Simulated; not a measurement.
## Rh4CO: geometry relaxation (part 1 of 2)

- system: Rh4CO (slab, 6 atoms in the cell)
- method: DFT PBE+D3(BJ), scalar-relativistic, plane waves, PAW, no spin polarisation

The structure derives from an entry of the Crystallography Open Database. The input holds or restrains some coordinates.

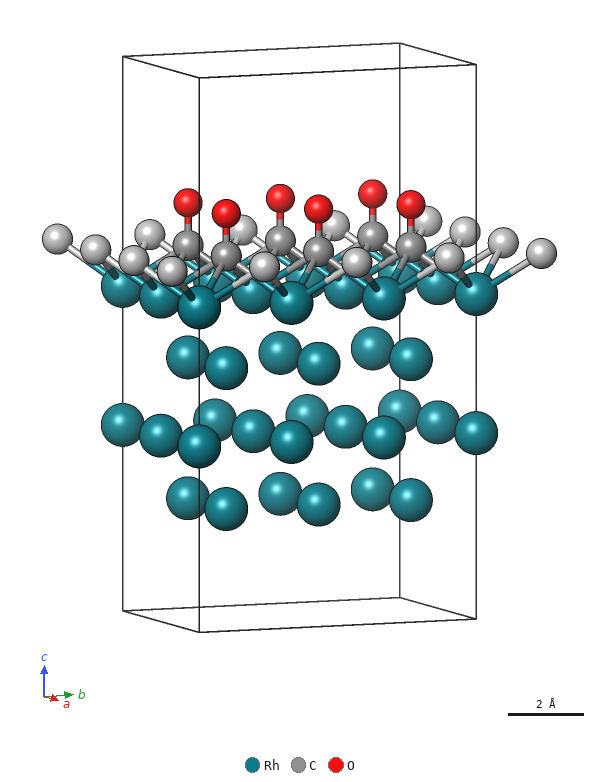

Figure 1. The structure as given in the input (ball-and-stick view of the 2 × 3 repeat of the cell, with the vacuum cut short, seen slightly off an axis; neighbours outside the cell are drawn fainter).

**Input**
```yaml
crystal:
  lattice:
    - [2.6823186951, 0.0, 0.0]
    - [0.0, 2.6823186951, 0.0]
    - [0.0, 0.0, 25.8400572157]
  atoms:
    - { symbol: Rh, position: [0.5, 0.5, 0.32894664] }
    - { symbol: Rh, position: [0.0, 0.0, 0.4023476284] }
    - { symbol: Rh, position: [0.5, 0.5, 0.4762696077] }
    - { symbol: Rh, position: [0.0, 0.0, 0.5477660732] }
    - { symbol: C, position: [0.5, 0.5, 0.5934316068] }
    - { symbol: O, position: [0.5, 0.5, 0.6379361522] }
basis:
  ecutwfc: 420
kpoints:
  mp_grid: { grid: [11, 11, 1] }
hamiltonian:
  xc: pbe
  dispersion: d3bj
scf:
  occupations: { method: gaussian, width: 0.1 }
output:
  forces: true
  eigenvalues: true
  write_density: true
  write_potential: true
  elf: true
  volumetric_format: npy
relax:
  adjacent_minimum: "off"
  f_tol: 0.03
  max_steps: 70
  constraints: [{ sites: [0, 1] }]
efield:
  axis: 3
  dipole_correction: true
```

Machine: 1 thread of AMD EPYC (Zen 5), 32 GiB of memory available, shared host.

Command:
```bash
dft run input.yaml --threads 1 --pin off --max-ram 2560MiB --backend cpu --events-out ev --progress --plain --runs-dir out
```

**Log**
```
Engine: dft, x86_64-unknown-linux-gnu
Pseudopotentials: kind: paw
Pseudopotential: Rh, paw, valence charge 17, recommended cutoff 420 eV (normal), Rh.paw
Pseudopotential: C, paw, valence charge 4, recommended cutoff 420 eV (normal), C.paw
Pseudopotential: O, paw, valence charge 6, recommended cutoff 420 eV (normal), O.paw
Functional definition: PBE
  parameter kappa = 0.804
  parameter beta = 0.06672455060314922
  exchange = pbe_x(kappa = kappa, mu = beta*pi^2/3)
  correlation = pbe_c(beta = beta)
Crystal: 6 atoms, lattice volume = 185.915 Å³
Basis set: ecut = 420 eV, 3651 PW (Γ), exchange–correlation on 36×36×360 points (8 copies of the dense FFT grid, shifted against one another)
Bands: 47, of which v1, the nominal top of the filled ones, is band 39 counted from 1 (38 counted from 0)
Symmetry: 8 space group operations
Space group: P4mm (ITA 99), of the structure as read, at distance tolerance 5.7e-5 Å
k-points: 21 of 121
Non-local potential: Rh, projectors of the file, l = 0: 3, l = 1: 2, l = 2: 2, l = 3: 1
Non-local potential: C, projectors of the file, l = 0: 2, l = 1: 2, l = 2: 1
Non-local potential: O, projectors of the file, l = 0: 2, l = 1: 2, l = 2: 1
PAW form: soft (Blöchl's): semilocal exchange-correlation on the pseudo side does not see the compensation charge
PAW one-centre angular grid: Rh, 590 points (default); XC on 64 Gauss nodes
PAW one-centre angular grid: C, 110 points (default); XC on 64 Gauss nodes
PAW one-centre angular grid: O, 110 points (default); XC on 64 Gauss nodes
Initial density: superposition of atomic densities (neutral atoms: chi_scale 0, normalization atom), corrected by the library's trained network
Initial wavefunctions: pseudopotential atomic-orbital guess
Functional: x = pbe(κ = 0.804, μ = 0.2195149727645171), c = pbe(β = 0.06672455060314922)
SCF iter   1: F=—  HF=-26429.691312 eV  |F-HF|=—  |Δ(HF+E_count)|=         —  Δρ=3.73e-2  dr2=3.80e1  ethr=1.77e-3  p=-0.029 e·Å  D=-2.78e-2 V/Å  ΔV_dip=0.72 eV  dr2_dipole=1.34e1  V_vac-E_F(+/−)=5.79/5.08 eV  ⟨swp⟩=8.6  Hψ=4488  notcnv=0
efield: sawtooth ramp at fractional position 0.9334 (placed from the atoms, in the widest stretch of the axis that holds none; the zero of the levels goes with the place), width 0.1000; the density the first Hamiltonian is built on has a dipole p = -0.029 e·Å; the dipole correction subtracts the counter field D = -2.78e-2 V/Å, which shifts the + side's vacuum level by +0.72 eV against the − side's; the planar-averaged density in the ramp window peaks in size at 2.7e-5 e/Å³
preconditioner: auto → LDOS  [metal: Δε(μ)=0.038 eV  Ē_g=7.480 eV  σ=0.100 eV  W_gap=0.21  n_scr=30 (ndim 8)  ℏωp=18.5 eV  f_vac=0.586  D(μ)=4.58/eV (n_scr^D=16)  β→1.0]
SCF iter   2: F=—  HF=-26429.415194 eV  |F-HF|=—  |Δ(HF+E_count)|=   2.76e-1  Δρ=3.72e-2  dr2=2.40e1  ethr=1.77e-3  p=-0.099 e·Å  D=-9.67e-2 V/Å  ΔV_dip=2.50 eV  dr2_dipole=7.58e0  V_vac-E_F(+/−)=7.50/5.00 eV  ⟨swp⟩=2.8  Hψ=1729  notcnv=0  defer=35
SCF iter   3: F=—  HF=-26429.157336 eV  |F-HF|=—  |Δ(HF+E_count)|=   2.58e-1  Δρ=1.22e-2  dr2=2.38e0  ethr=1.77e-3  p=-0.086 e·Å  D=-8.40e-2 V/Å  ΔV_dip=2.17 eV  dr2_dipole=7.13e-1  V_vac-E_F(+/−)=7.09/4.93 eV  ⟨swp⟩=2.0  Hψ=1292  notcnv=0  defer=29
SCF iter   4: F=—  HF=-26429.141374 eV  |F-HF|=—  |Δ(HF+E_count)|=   1.60e-2  Δρ=2.21e-3  dr2=4.17e-2  ethr=1.77e-3  p=-0.079 e·Å  D=-7.67e-2 V/Å  ΔV_dip=1.98 eV  dr2_dipole=5.30e-3  V_vac-E_F(+/−)=7.00/5.01 eV  ⟨swp⟩=1.6  Hψ=993  notcnv=0  defer=28
SCF iter   5: F=—  HF=-26429.138707 eV  |F-HF|=—  |Δ(HF+E_count)|=   2.67e-3  Δρ=7.92e-4  dr2=2.66e-3  ethr=5.35e-5  p=-0.079 e·Å  D=-7.66e-2 V/Å  ΔV_dip=1.98 eV  dr2_dipole=1.51e-4  V_vac-E_F(+/−)=7.00/5.02 eV  ⟨swp⟩=2.0  Hψ=1438  notcnv=0  defer=28
SCF iter   6: F=—  HF=-26429.138499 eV  |F-HF|=—  |Δ(HF+E_count)|=   2.08e-4  Δρ=3.39e-4  dr2=4.60e-4  ethr=3.40e-6  p=-0.079 e·Å  D=-7.66e-2 V/Å  ΔV_dip=1.98 eV  dr2_dipole=3.42e-6  V_vac-E_F(+/−)=7.00/5.02 eV  ⟨swp⟩=2.0  Hψ=1100  notcnv=0  defer=28
SCF iter   7: F=—  HF=-26429.138675 eV  |F-HF|=—  |Δ(HF+E_count)|=   1.75e-4  Δρ=1.15e-4  dr2=6.30e-5  ethr=5.90e-7  p=-0.078 e·Å  D=-7.62e-2 V/Å  ΔV_dip=1.97 eV  dr2_dipole=6.23e-6  V_vac-E_F(+/−)=7.00/5.03 eV  ⟨swp⟩=2.3  Hψ=1312  notcnv=0  defer=28
SCF iter   8: F=-26429.138703 eV  HF=-26429.138702 eV  |F-HF|=8.06e-7  |Δ(HF+E_count)|=   2.71e-5  Δρ=4.20e-5  dr2=5.37e-6  ethr=2.88e-8  p=-0.078 e·Å  D=-7.62e-2 V/Å  ΔV_dip=1.97 eV  dr2_dipole=1.04e-7  V_vac-E_F(+/−)=7.00/5.03 eV  ⟨swp⟩=23.3  Hψ=10822  notcnv=0
SCF 1 converged in 8 iterations: F = -26429.138703 eV  dr2 = 5.37e-6
  Residual-converged pass: ⟨swp⟩=1.0  Hψ=1071  notcnv=0  max |occ|·‖R‖ = 7.0e-9 eV (tolerance 1.0e-8 eV)  dr2=5.37e-6  dr2_onsite=2.37e-7  max |Δocc| = 1.1e-10
  greatest PAW one-centre occupation: 1.000 electrons in one spin orbital (limit 2), on the Rh atom at site 1 (counted from 0), in its partial waves of l = 0
relax step   1: F+E_penalty+E_count = -26429.13870272 eV  Δ(F+E_penalty+E_count) = +0.000e0 eV  max|allowed force component| = 2.717e0 eV/Å  Δτ_max = 0.0000 Å  (8 SCF iters, dr2 threshold 2.25e-5 eV, accepted)
Initial density: handed on by an earlier stage of this run
Initial wavefunctions: those handed on with the density
iter 1 solved again at ethr=5.83e-4 eV; its pass at ethr=3.10e-3 eV (dr2=4.54e-1 eV) is discarded
SCF iter   1: F=—  HF=-26429.349108 eV  |F-HF|=—  |Δ(HF+E_count)|=         —  Δρ=2.19e-2  dr2=4.59e-1  ethr=5.83e-4  p=-0.078 e·Å  D=-7.62e-2 V/Å  ΔV_dip=1.97 eV  dr2_dipole=3.82e-2  V_vac-E_F(+/−)=6.99/5.03 eV  ⟨swp⟩=1.2  Hψ=4274  notcnv=0  defer=16
efield: sawtooth ramp at fractional position 0.9334 (handed on by an earlier solve), width 0.1000; the density the first Hamiltonian is built on has a dipole p = -0.078 e·Å; the dipole correction subtracts the counter field D = -7.62e-2 V/Å, which shifts the + side's vacuum level by +1.97 eV against the − side's; the planar-averaged density in the ramp window peaks in size at 1.7e-6 e/Å³
preconditioner: auto → LDOS  [metal: Δε(μ)=0.063 eV  Ē_g=7.233 eV  σ=0.100 eV  W_gap=0.33  n_scr=30 (ndim 8)  ℏωp=18.5 eV  f_vac=0.578  D(μ)=4.28/eV (n_scr^D=16)  β→1.0]
SCF iter   2: F=—  HF=-26429.382243 eV  |F-HF|=—  |Δ(HF+E_count)|=   3.31e-2  Δρ=1.37e-2  dr2=4.61e-1  ethr=5.83e-4  p=-0.109 e·Å  D=-1.07e-1 V/Å  ΔV_dip=2.75 eV  dr2_dipole=2.58e-4  V_vac-E_F(+/−)=7.71/4.95 eV  ⟨swp⟩=3.1  Hψ=2158  notcnv=0  defer=17
SCF iter   3: F=—  HF=-26429.303254 eV  |F-HF|=—  |Δ(HF+E_count)|=   7.90e-2  Δρ=4.16e-3  dr2=3.74e-2  ethr=5.83e-4  p=-0.092 e·Å  D=-8.91e-2 V/Å  ΔV_dip=2.30 eV  dr2_dipole=1.47e-3  V_vac-E_F(+/−)=7.28/4.98 eV  ⟨swp⟩=2.7  Hψ=1798  notcnv=0  defer=26
SCF iter   4: F=—  HF=-26429.296626 eV  |F-HF|=—  |Δ(HF+E_count)|=   6.63e-3  Δρ=8.20e-4  dr2=3.17e-3  ethr=4.80e-5  p=-0.091 e·Å  D=-8.83e-2 V/Å  ΔV_dip=2.28 eV  dr2_dipole=1.64e-4  V_vac-E_F(+/−)=7.26/4.98 eV  ⟨swp⟩=2.2  Hψ=1525  notcnv=0  defer=26
SCF iter   5: F=—  HF=-26429.296505 eV  |F-HF|=—  |Δ(HF+E_count)|=   1.20e-4  Δρ=1.61e-4  dr2=1.74e-4  ethr=4.07e-6  p=-0.092 e·Å  D=-8.97e-2 V/Å  ΔV_dip=2.32 eV  dr2_dipole=3.59e-5  V_vac-E_F(+/−)=7.30/4.98 eV  ⟨swp⟩=2.0  Hψ=1401  notcnv=0  defer=26
SCF iter   6: F=-26429.296547 eV  HF=-26429.296538 eV  |F-HF|=8.50e-6  |Δ(HF+E_count)|=   3.29e-5  Δρ=6.96e-5  dr2=9.46e-6  ethr=1.28e-7  p=-0.092 e·Å  D=-8.98e-2 V/Å  ΔV_dip=2.32 eV  dr2_dipole=5.71e-7  V_vac-E_F(+/−)=7.30/4.98 eV  ⟨swp⟩=20.7  Hψ=11028  notcnv=0
SCF 2 converged in 6 iterations: F = -26429.296547 eV  dr2 = 9.46e-6
relax step   2: F+E_penalty+E_count = -26429.29654675 eV  Δ(F+E_penalty+E_count) = -1.578e-1 eV  max|allowed force component| = 7.541e-1 eV/Å  Δτ_max = 0.1937 Å  (6 SCF iters, dr2 threshold 1.00e-4 eV, accepted)
SCF iter   1: F=—  HF=-26429.314663 eV  |F-HF|=—  |Δ(HF+E_count)|=         —  Δρ=5.53e-3  dr2=2.14e-2  ethr=3.26e-4  p=-0.092 e·Å  D=-8.98e-2 V/Å  ΔV_dip=2.32 eV  dr2_dipole=2.24e-5  V_vac-E_F(+/−)=7.30/4.98 eV  ⟨swp⟩=3.4  Hψ=2535  notcnv=0  defer=30
efield: sawtooth ramp at fractional position 0.9334 (handed on by an earlier solve), width 0.1000; the density the first Hamiltonian is built on has a dipole p = -0.092 e·Å; the dipole correction subtracts the counter field D = -8.98e-2 V/Å, which shifts the + side's vacuum level by +2.32 eV against the − side's; the planar-averaged density in the ramp window peaks in size at 1.1e-5 e/Å³
preconditioner: auto → LDOS  [metal: Δε(μ)=0.050 eV  Ē_g=7.209 eV  σ=0.100 eV  W_gap=0.26  n_scr=30 (ndim 8)  ℏωp=18.5 eV  f_vac=0.581  D(μ)=5.00/eV (n_scr^D=18)  β→1.0]
SCF iter   2: F=—  HF=-26429.315323 eV  |F-HF|=—  |Δ(HF+E_count)|=   6.61e-4  Δρ=2.87e-3  dr2=1.88e-2  ethr=2.75e-5  p=-0.092 e·Å  D=-8.94e-2 V/Å  ΔV_dip=2.31 eV  dr2_dipole=4.14e-5  V_vac-E_F(+/−)=7.31/5.00 eV  ⟨swp⟩=2.1  Hψ=1836  notcnv=0  defer=29
SCF iter   3: F=—  HF=-26429.312210 eV  |F-HF|=—  |Δ(HF+E_count)|=   3.11e-3  Δρ=1.06e-3  dr2=3.55e-3  ethr=2.42e-5  p=-0.092 e·Å  D=-8.99e-2 V/Å  ΔV_dip=2.32 eV  dr2_dipole=5.99e-6  V_vac-E_F(+/−)=7.31/4.99 eV  ⟨swp⟩=2.2  Hψ=1500  notcnv=0  defer=29
SCF iter   4: F=—  HF=-26429.311648 eV  |F-HF|=—  |Δ(HF+E_count)|=   5.62e-4  Δρ=2.31e-4  dr2=9.88e-5  ethr=4.55e-6  p=-0.093 e·Å  D=-9.01e-2 V/Å  ΔV_dip=2.33 eV  dr2_dipole=2.95e-6  V_vac-E_F(+/−)=7.32/4.99 eV  ⟨swp⟩=2.1  Hψ=1408  notcnv=0  defer=29
SCF iter   5: F=-26429.311638 eV  HF=-26429.311642 eV  |F-HF|=4.10e-6  |Δ(HF+E_count)|=   6.53e-6  Δρ=4.04e-5  dr2=6.91e-6  ethr=4.56e-8  p=-0.092 e·Å  D=-8.99e-2 V/Å  ΔV_dip=2.32 eV  dr2_dipole=1.22e-6  V_vac-E_F(+/−)=7.32/4.99 eV  ⟨swp⟩=23.5  Hψ=12042  notcnv=0
SCF 3 converged in 5 iterations: F = -26429.311638 eV  dr2 = 6.91e-6
  Residual-converged pass: ⟨swp⟩=1.1  Hψ=1073  notcnv=0  max |occ|·‖R‖ = 7.1e-9 eV (tolerance 1.0e-8 eV)  dr2=6.91e-6  dr2_onsite=1.32e-7  max |Δocc| = 2.6e-11
relax step   3: F+E_penalty+E_count = -26429.31163777 eV  Δ(F+E_penalty+E_count) = -1.509e-2 eV  max|allowed force component| = 3.702e-1 eV/Å  Δτ_max = 0.0470 Å  (5 SCF iters, dr2 threshold 3.55e-5 eV, accepted)
SCF iter   1: F=—  HF=-26429.316154 eV  |F-HF|=—  |Δ(HF+E_count)|=         —  Δρ=1.48e-3  dr2=5.22e-3  ethr=1.37e-5  p=-0.092 e·Å  D=-8.99e-2 V/Å  ΔV_dip=2.32 eV  dr2_dipole=1.65e-3  V_vac-E_F(+/−)=7.32/4.99 eV  ⟨swp⟩=3.0  Hψ=2096  notcnv=0  defer=28
efield: sawtooth ramp at fractional position 0.9334 (handed on by an earlier solve), width 0.1000; the density the first Hamiltonian is built on has a dipole p = -0.092 e·Å; the dipole correction subtracts the counter field D = -8.99e-2 V/Å, which shifts the + side's vacuum level by +2.32 eV against the − side's; the planar-averaged density in the ramp window peaks in size at 9.6e-6 e/Å³
preconditioner: auto → LDOS  [metal: Δε(μ)=0.060 eV  Ē_g=7.214 eV  σ=0.100 eV  W_gap=0.31  n_scr=30 (ndim 8)  ℏωp=18.5 eV  f_vac=0.581  D(μ)=4.93/eV (n_scr^D=18)  β→1.0]
SCF iter   2: F=—  HF=-26429.315673 eV  |F-HF|=—  |Δ(HF+E_count)|=   4.80e-4  Δρ=1.02e-3  dr2=2.72e-3  ethr=6.70e-6  p=-0.094 e·Å  D=-9.16e-2 V/Å  ΔV_dip=2.37 eV  dr2_dipole=5.08e-6  V_vac-E_F(+/−)=7.36/4.99 eV  ⟨swp⟩=2.0  Hψ=1571  notcnv=0  defer=27
SCF iter   3: F=—  HF=-26429.315274 eV  |F-HF|=—  |Δ(HF+E_count)|=   3.99e-4  Δρ=3.76e-4  dr2=4.86e-4  ethr=3.49e-6  p=-0.094 e·Å  D=-9.12e-2 V/Å  ΔV_dip=2.36 eV  dr2_dipole=1.82e-6  V_vac-E_F(+/−)=7.35/4.99 eV  ⟨swp⟩=2.4  Hψ=1434  notcnv=0  defer=27
SCF iter   4: F=-26429.315214 eV  HF=-26429.315209 eV  |F-HF|=4.77e-6  |Δ(HF+E_count)|=   6.48e-5  Δρ=5.53e-5  dr2=5.76e-6  ethr=1.35e-8  p=-0.094 e·Å  D=-9.12e-2 V/Å  ΔV_dip=2.36 eV  dr2_dipole=2.84e-9  V_vac-E_F(+/−)=7.35/4.99 eV  ⟨swp⟩=20.7  Hψ=11333  notcnv=0
SCF 4 converged in 4 iterations: F = -26429.315214 eV  dr2 = 5.76e-6
relax step   4: F+E_penalty+E_count = -26429.31521413 eV  Δ(F+E_penalty+E_count) = -3.576e-3 eV  max|allowed force component| = 1.234e-1 eV/Å  Δτ_max = 0.0103 Å  (4 SCF iters, dr2 threshold 1.06e-5 eV, accepted)
SCF iter   1: F=—  HF=-26429.316769 eV  |F-HF|=—  |Δ(HF+E_count)|=         —  Δρ=1.12e-3  dr2=2.50e-3  ethr=4.30e-5  p=-0.094 e·Å  D=-9.12e-2 V/Å  ΔV_dip=2.36 eV  dr2_dipole=5.92e-4  V_vac-E_F(+/−)=7.35/4.99 eV  ⟨swp⟩=2.0  Hψ=1944  notcnv=0  defer=25
efield: sawtooth ramp at fractional position 0.9334 (handed on by an earlier solve), width 0.1000; the density the first Hamiltonian is built on has a dipole p = -0.094 e·Å; the dipole correction subtracts the counter field D = -9.12e-2 V/Å, which shifts the + side's vacuum level by +2.36 eV against the − side's; the planar-averaged density in the ramp window peaks in size at 1.1e-5 e/Å³
preconditioner: auto → LDOS  [metal: Δε(μ)=0.063 eV  Ē_g=7.221 eV  σ=0.100 eV  W_gap=0.33  n_scr=30 (ndim 8)  ℏωp=18.5 eV  f_vac=0.581  D(μ)=4.90/eV (n_scr^D=16)  β→1.0]
SCF iter   2: F=—  HF=-26429.316770 eV  |F-HF|=—  |Δ(HF+E_count)|=   3.08e-7  Δρ=7.77e-4  dr2=1.61e-3  ethr=3.21e-6  p=-0.094 e·Å  D=-9.19e-2 V/Å  ΔV_dip=2.37 eV  dr2_dipole=4.31e-10  V_vac-E_F(+/−)=7.36/4.99 eV  ⟨swp⟩=2.1  Hψ=1639  notcnv=0  defer=26
SCF iter   3: F=—  HF=-26429.316060 eV  |F-HF|=—  |Δ(HF+E_count)|=   7.09e-4  Δρ=2.67e-4  dr2=2.24e-4  ethr=2.06e-6  p=-0.094 e·Å  D=-9.18e-2 V/Å  ΔV_dip=2.37 eV  dr2_dipole=4.11e-6  V_vac-E_F(+/−)=7.36/4.99 eV  ⟨swp⟩=2.2  Hψ=1421  notcnv=0  defer=26
SCF iter   4: F=—  HF=-26429.316036 eV  |F-HF|=—  |Δ(HF+E_count)|=   2.48e-5  Δρ=4.14e-5  dr2=2.61e-6  ethr=2.88e-7  p=-0.094 e·Å  D=-9.19e-2 V/Å  ΔV_dip=2.37 eV  dr2_dipole=6.56e-9  V_vac-E_F(+/−)=7.37/4.99 eV  ⟨swp⟩=2.4  Hψ=1441  notcnv=0  defer=26
SCF iter   5: F=-26429.316041 eV  HF=-26429.316039 eV  |F-HF|=1.82e-6  |Δ(HF+E_count)|=   3.94e-6  Δρ=1.32e-5  dr2=4.27e-7  ethr=2.17e-9  p=-0.094 e·Å  D=-9.19e-2 V/Å  ΔV_dip=2.37 eV  dr2_dipole=1.77e-8  V_vac-E_F(+/−)=7.37/4.99 eV  ⟨swp⟩=20.2  Hψ=9910  notcnv=0
SCF 5 converged in 5 iterations: F = -26429.316041 eV  dr2 = 4.27e-7
relax step   5: F+E_penalty+E_count = -26429.31604130 eV  Δ(F+E_penalty+E_count) = -8.272e-4 eV  max|allowed force component| = 7.570e-2 eV/Å  Δτ_max = 0.0079 Å  (5 SCF iters, dr2 threshold 1.69e-6 eV, accepted)
SCF iter   1: F=—  HF=-26429.316530 eV  |F-HF|=—  |Δ(HF+E_count)|=         —  Δρ=1.20e-4  dr2=2.04e-5  ethr=2.54e-7  p=-0.094 e·Å  D=-9.19e-2 V/Å  ΔV_dip=2.37 eV  dr2_dipole=1.53e-6  V_vac-E_F(+/−)=7.37/4.99 eV  ⟨swp⟩=2.7  Hψ=1806  notcnv=0
efield: sawtooth ramp at fractional position 0.9334 (handed on by an earlier solve), width 0.1000; the density the first Hamiltonian is built on has a dipole p = -0.094 e·Å; the dipole correction subtracts the counter field D = -9.19e-2 V/Å, which shifts the + side's vacuum level by +2.37 eV against the − side's; the planar-averaged density in the ramp window peaks in size at 1.0e-5 e/Å³
preconditioner: auto → LDOS  [metal: Δε(μ)=0.062 eV  Ē_g=7.219 eV  σ=0.100 eV  W_gap=0.33  n_scr=30 (ndim 8)  ℏωp=18.5 eV  f_vac=0.581  D(μ)=4.93/eV (n_scr^D=18)  β→1.0]
SCF iter   2: F=—  HF=-26429.316080 eV  |F-HF|=—  |Δ(HF+E_count)|=   4.50e-4  Δρ=6.52e-5  dr2=1.15e-5  ethr=2.62e-8  p=-0.095 e·Å  D=-9.23e-2 V/Å  ΔV_dip=2.39 eV  dr2_dipole=2.11e-7  V_vac-E_F(+/−)=7.38/4.99 eV  ⟨swp⟩=3.0  Hψ=1858  notcnv=0
SCF iter   3: F=—  HF=-26429.316079 eV  |F-HF|=—  |Δ(HF+E_count)|=   1.43e-6  Δρ=1.24e-5  dr2=1.08e-6  ethr=1.48e-8  p=-0.095 e·Å  D=-9.21e-2 V/Å  ΔV_dip=2.38 eV  dr2_dipole=4.51e-8  V_vac-E_F(+/−)=7.37/4.99 eV  ⟨swp⟩=2.7  Hψ=1450  notcnv=0
SCF iter   4: F=-26429.316079 eV  HF=-26429.316079 eV  |F-HF|=7.79e-8  |Δ(HF+E_count)|=   6.55e-8  Δρ=3.34e-6  dr2=2.47e-8  ethr=1.28e-10  p=-0.095 e·Å  D=-9.21e-2 V/Å  ΔV_dip=2.38 eV  dr2_dipole=5.60e-10  V_vac-E_F(+/−)=7.37/4.99 eV  ⟨swp⟩=14.4  Hψ=9154  notcnv=0
SCF 6 converged in 4 iterations: F = -26429.316079 eV  dr2 = 2.47e-8
relax step   6: F+E_penalty+E_count = -26429.31607913 eV  Δ(F+E_penalty+E_count) = -3.783e-5 eV  max|allowed force component| = 6.863e-3 eV/Å  Δτ_max = 0.0007 Å  (4 SCF iters, accepted)
```

Cost: the PBE+D3(BJ) relaxation behind this (6 atoms in its input) took 31 s (wall time) on one thread of AMD EPYC 9R45 (Zen 5). The machine was shared with other jobs. The program was a development build.
